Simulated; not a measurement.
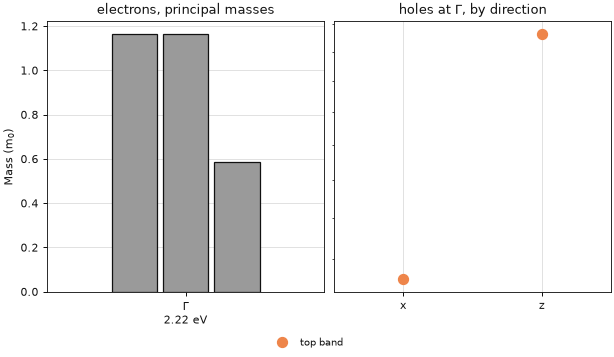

Effective masses at the band extrema of rutile TiO₂, space group P4_2/mnm, 6 atoms in the cell, in a cell relaxed beforehand (a = 4.597 Å, c = 2.954 Å (tetragonal axes)), in units of the free-electron mass, from finite differences of the levels. Left, the three principal masses of each conduction valley, with its energy above the valence top; right, the masses of the band at the valence top.

r2SCAN, built-in PAW set, no spin polarisation, no spin-orbit coupling, 4×4×6 k mesh, 500 eV cutoff, fixed occupations.

Q: What are the masses of the lowest valley?

A: It lies at Γ, 2.22 eV above the valence top, with one mass of 0.584 and two of 1.16. Its 1 equivalent valley gives a density-of-states mass N^(2/3) (m1 m2 m3)^(1/3) = 0.924.

Q: How do the hole masses depend on direction?

A: Along x (in the plane) 2.31; along z (along c) 3.73.

Not shown: two further valence bands at Γ, 0.478 eV under the top.

The PAW data sets were made with another functional. LDA, GGA and most meta-GGA functionals understate gaps. An understated gap makes light masses too light.

The run behind this (6 atoms in its input, 2 SCF iterations) needed 15 s of wall time on one thread of Arm Neoverse V1, with a peak memory of 0.43 GiB. Command: `dft run input.yaml --threads 1 --pin off --max-ram 3072MiB --backend cpu --events-out ev --progress --plain --runs-dir out`. The host was shared, so the time is rough. The program was a development build.
